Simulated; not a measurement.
# Charge state +1 of H_i (4-fold void) in MgS (F-43m), part 2 of 2

Wanted: the geometry of H_i (4-fold void) at charge +1 in MgS (F-43m), and the states that it brings. We take a cell of 90 host atoms with 1 H put in.

Plane-wave PAW DFT, PBEsol; relaxation and single points of a defect supercell at fixed charge in a uniform background.

So far. Step 2 (Geometry, PBEsol): Among the atoms that came to bonding distance: S46–H91 1.38 Å (from 2.83).

**3. Single point on the relaxed structure**

Level of this step: plane-wave PAW DFT, PBEsol; single point of a charged defect supercell on the structure relaxed with PBEsol.

Defect states can disperse in a cell of this size, so the energy is taken again at a 2×2×2 shifted mesh, on the relaxed structure. This run also reports how far each state near the gap is spread.

The sampling is now a 2×2×2 shifted mesh.

Input file qp1.point/input.yaml:

```yaml
crystal:
  checkpoint: "../qp1.relax_smeared.run"
  host: checkpoint
total_charge: 1
basis:
  ecutwfc: 420
  xc_grid: 2
hamiltonian:
  xc: pbesol
kpoints:
  mp_grid: { grid: [2, 2, 2], shift: [0.5, 0.5, 0.5] }
scf:
  occupations: { method: fermi_dirac, width: 0.01 }
  max_iter: 60
output:
  forces: true
  eigenvalues: true
  charged_corrections:
    epsilon: 4.14
    static_epsilon: 6.69
    defect_position: [0.25, 0.583333, 0.55]
  eigenstates: { localisation: true }
  populations: true
  band_densities: [{ bands: [v1, v1] }, { bands: [c1, c1] }]
  write_density: true
  write_potential: true
  volumetric_format: npy
  elf: true
checkpoint:
  read: "../qp1.relax_smeared.run"
  write: "../qp1.point.run"
  compress: false
  write_wavefunctions: false
  write_every: 100000
```

Run with:

```sh
$ dft run input.yaml --threads 4 --pin off --max-ram 7536MiB --backend cpu --events-out ev --progress --plain --runs-dir out
```

Numbers of over 12 decimals in the logs are rounded to 6 here.

Output:

```text
[...]
crystal.checkpoint: the structure is that of <dir>, a `relax` run, at its step 22: its result, under pbesol at a charge of 1 e; 91 atoms read, 0 with a starting moment; crystal.structure_sha256 for this input is
[...]
Crystal: 91 atoms, lattice volume = 2030.725 Å³
Basis set: ecut = 420 eV, 39527 PW (Γ), exchange–correlation on 162×162×270 points (8 copies of the dense FFT grid, shifted against one another)
Bands: 451, of which v1, the nominal top of the filled ones, is band 360 counted from 1 (359 counted from 0)
Symmetry: 1 space group operations
[...]
k-points: 4 of 8 (time reversal used)
[...]
iter 1 solved again at ethr=6.58e-6 eV; its pass at ethr=3.10e-3 eV (dr2=4.74e-2 eV) is discarded
[...]
SCF iter   6: F=-126008.727349 eV  HF=-126008.727349 eV  |F-HF|=5.89e-8  |Δ(HF+E_count)|=   1.98e-6  Δρ=1.94e-6  dr2=7.21e-8  ethr=1.39e-11  ⟨swp⟩=18.5  Hψ=16577  notcnv=0
SCF 1 converged in 6 iterations: F = -126008.727349 eV  dr2 = 7.21e-8
[...]
SCF converged after 6 iterations
Free energy (F): -126008.727349 eV
[...]
Internal energy: -126008.727349 eV  (E = F + TS)
E sigma→0 (E₀):  -126008.727349 eV
Fermi energy:    4.904060 eV
[...]
--- Forces (eV/Å), atoms counted from 1 ---
  atom   1  Mg    -0.00727514    -0.00725682     0.00668562
  atom   2  S      0.00700241     0.00717305    -0.00685447
  [... 15 atoms left out ...]
  atom  18  S      0.01872252     0.00421338    -0.01674504
  [... 7 atoms left out ...]
  atom  26  S      0.00432041     0.00356946    -0.02674401
  atom  27  Mg    -0.00847571    -0.00340510     0.00365135
  atom  28  S      0.00756073     0.00708250    -0.00363786
  [... 17 atoms left out ...]
  atom  46  S     -0.08280934     0.05000679     0.08368815
  atom  47  Mg    -0.01042964    -0.00357814     0.01093164
  [... 7 atoms left out ...]
  atom  55  Mg    -0.01380927     0.00132204     0.00366311
  atom  56  S      0.01489364     0.00453336    -0.00922059
  atom  57  Mg    -0.00970834    -0.00581411     0.00276703
  [... 33 atoms left out ...]
  atom  91  H      0.03223727    -0.04417245    -0.03324163
  max |Σ_I F_I| component: 2.73e-4 eV/Å
--- Charged-cell corrections in eV (Makov–Payne, q = +1.000 e, ε = 4.140 of the electrons, 6.690 with the ions) ---
[...]
E_corr1          = +0.372536  (monopole, q²α_M/2εL)
  F Makov-Payne    = n/a  (the rows are of the electrons' constant alone; dft place-levels tells what screens the charge)
[...]
--- Band table (eV) ---
[...]
[... further k-points left out ...]
--- Löwdin populations: 91 sites ---
  site symbol       q [e]
     0     Mg      8.5923
     1      S      7.2761
  [... 15 atoms left out ...]
    17      S      7.2604
  [... 7 atoms left out ...]
    25      S      7.2759
    26     Mg      8.5912
    27      S      7.2765
  [... 17 atoms left out ...]
    45      S      6.7798
    46     Mg      8.5848
  [... 7 atoms left out ...]
    54     Mg      8.5896
    55      S      7.2749
    56     Mg      8.5896
  [... 33 atoms left out ...]
    90      H      0.8625
  spilling = 0.007817 (of n_electrons = 720.000000)
--- Band densities, each state counted as filled ---
  window                                       electrons  max residual (eV)  cut levels
  bands: [v1, v1]                               2.000000             1.2e-9           0
  bands: [c1, c1]                               2.000000             1.5e-4           0
```

Elapsed: 87 s, on 4 threads of AMD EPYC 9R45, shared host; peak memory 6.1 GiB.

In the SCF lines HF is the Harris–Foulkes energy and dr2 the Hartree energy of the density residual, in eV; the loop may stop once dr2 is under the threshold and the program's other checks hold. Hψ counts applications of the Hamiltonian.

Under PBEsol at a 2×2×2 shifted mesh the largest force component on this structure is 0.08 eV/Å.

States next to the filling edge at the first k-point, on the run's own zero (eigenstates.tsv). The participation number counts the atoms that a state is spread over, of 91; bands count from 0.

| spin | band | energy (eV) | occupation | participation | largest share on | share |
| --- | --- | --- | --- | --- | --- | --- |
| both | 354 | 2.934 | 2.00 | 36.5 | S42 | 0.06 |
| both | 355 | 2.976 | 2.00 | 36.5 | S62 | 0.04 |
| both | 356 | 3.006 | 2.00 | 38.4 | S62 | 0.05 |
| both | 357 | 3.034 | 2.00 | 51.5 | S24 | 0.03 |
| both | 358 | 3.113 | 2.00 | 53.8 | S30 | 0.03 |
| both | 359 | 3.151 | 2.00 | 30.6 | S2 | 0.05 |
| both | 360 | 6.646 | 0.00 | 29.1 | Mg75 | 0.11 |
| both | 361 | 6.936 | 0.00 | 18.9 | Mg75 | 0.14 |
| both | 362 | 7.190 | 0.00 | 59.8 | Mg75 | 0.04 |
| both | 363 | 7.323 | 0.00 | 72.9 | Mg39 | 0.02 |
| both | 364 | 7.351 | 0.00 | 83.8 | Mg55 | 0.02 |

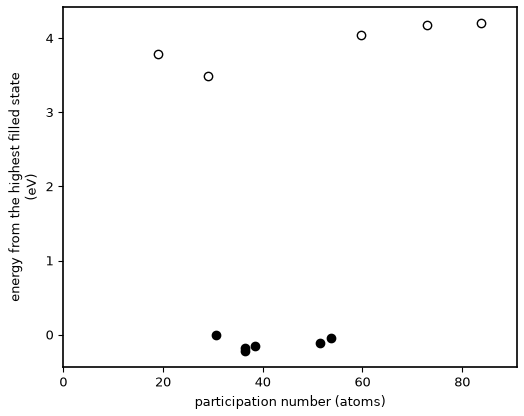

States next to the filling edge at the first k-point: energy against spread. Filled marks are occupied, open marks empty.

Under PBEsol at the first k-point of a 2×2×2 shifted mesh, the highest filled state is spread over 31 of 91 atoms, and the lowest empty one, 3.49 eV above it, is spread over 29 of 91 atoms.

Valence electrons by atom (Löwdin), nearest atoms first, with the excess over far atoms of the same element, which can also hold differences between inequivalent host sites (the log counts sites from 0):

| atom | distance from the centre (Å) | electrons | excess |
| --- | --- | --- | --- |
| H91 | 2.17 | 0.863 | - |
| Mg27 | 2.46 | 8.591 | -0.001 |
| Mg57 | 2.49 | 8.590 | -0.003 |
| Mg55 | 2.53 | 8.590 | -0.003 |
| Mg47 | 2.56 | 8.585 | -0.008 |
| S46 | 2.64 | 6.780 | -0.496 |
| S18 | 2.79 | 7.260 | -0.015 |
| S26 | 2.82 | 7.276 | 0.000 |

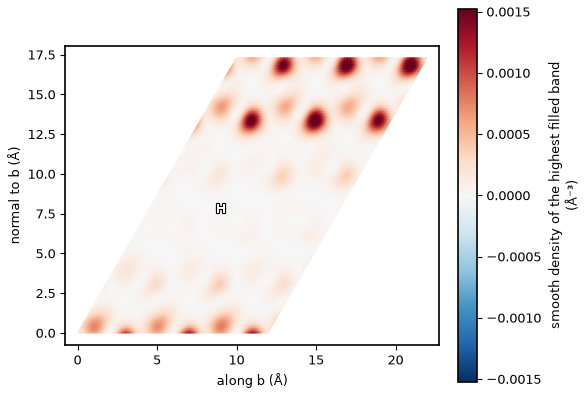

Smooth density of the highest filled band in the bc plane at fractional x = 0.250, through the centre, with atoms of H within 0.45 Å of it.

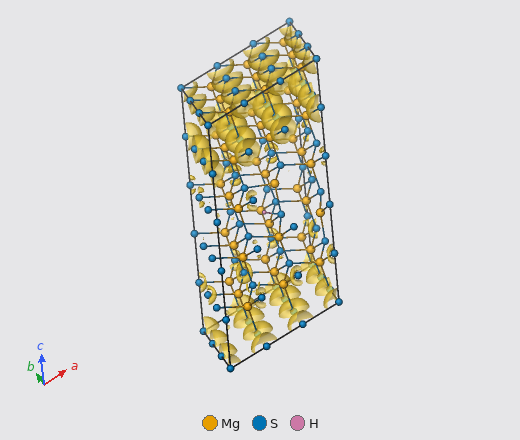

Surface of smooth density of the highest filled band = 0.0048 Å⁻³, which holds about 50 % of the integral of its size. Bonds to atoms that aren't drawn are left out. H lies hidden behind other atoms in this view.

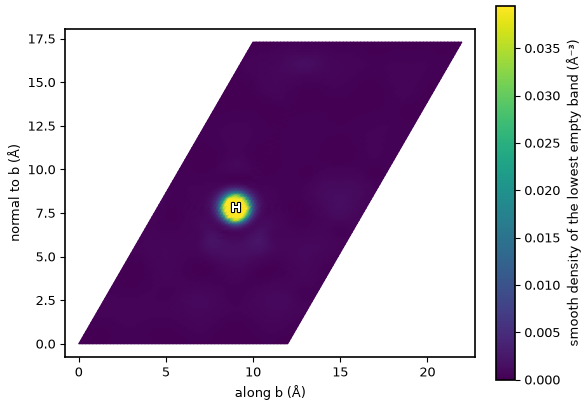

Smooth density of the lowest empty band in the bc plane at fractional x = 0.250, through the centre, with atoms of H within 0.45 Å of it.

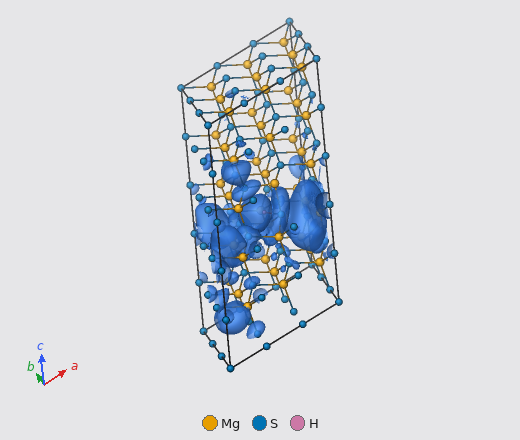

Surface of smooth density of the lowest empty band = 0.0016 Å⁻³, which holds about 70 % of the integral of its size. Bonds to atoms that aren't drawn are left out. H lies hidden behind other atoms in this view.

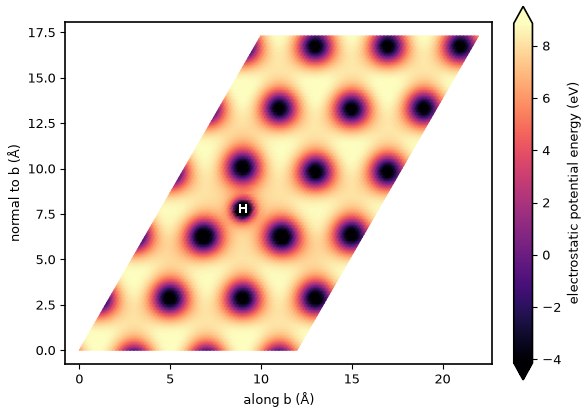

Electrostatic potential energy in the bc plane at fractional x = 0.250, through the centre, with atoms of H within 0.45 Å of it. With pseudopotentials it is smooth inside the atoms' cores, unlike the true potential.

From the caveats of place-levels on the PBEsol run of this state at a 2×2×2 shifted mesh, each cut to its opening words:

- charge +1: it parts from the run at its places by a charge that spreads by about 3.3 Å along one vector (1.7 Å or more is wide), by its potential at epsilon 4.14, taken [...]

**4. Results**

```yaml
charge: +1
total_moment: none, the run has no spin polarisation
energy_gained_in_the_first_finished_relaxation_of_this_state_as_set_up: 2.94 eV, from the start as set up
largest_displacement_from_the_places_given_at_the_start: 2.17 Å
neighbours_of_h91: S 1.38, Mg 2.46, S 2.59, Mg 2.73, Mg 2.73, S 2.91, S 2.92 Å
highest_filled_state_at_the_first_k_point: spread over 31 of 91 atoms
lowest_empty_state_at_the_first_k_point: 3.49 eV above it, spread over 29 of 91 atoms
```

**Reading.** At charge +1 the cell relaxes by 2.94 eV from its start (a figure that depends in part on that start) in its first finished relaxation; after the last one (PBEsol) atoms stand up to 2.17 Å from the places given at the start; at the first k-point the highest filled state is spread over 31 of 91 atoms and the lowest empty one lies 3.49 eV above it. place-levels (PBEsol) holds charge +1 at 0 μB. The energy fell by 2.937 eV from the randomly displaced start; against the sites as typed, H91 ends farthest off, by 2.17 Å, once the mean shift is taken out. H91 ends 2.17 Å from where it was put, so the defect's name tells the start alone. Against a neutral run at the same places, place-levels reads the difference in charge as wide (3.28 Å where it is widest against the cell, wide from 1.70 Å); the carrier so read can be that of either run. Keep in mind: PBEsol makes the gap too small and tends to spread out bound carriers.

[Logs are printed without paths, hosts, clocks, repeated set-up lines and the standing remarks that a program may print on its own settings, such as how far it seeks lower states.]

[Hosts, paths, dates, database ids (printed as entryN), source tags and the programs' standing remarks are cut or masked in the printed files.]

[A defect's name tells the site on which it was built; relaxed atoms can leave that site.]

[For some hosts the program warned that the k-mesh of the response run may be too coarse for force constants and the static dielectric constant; such warnings are not shown here.]
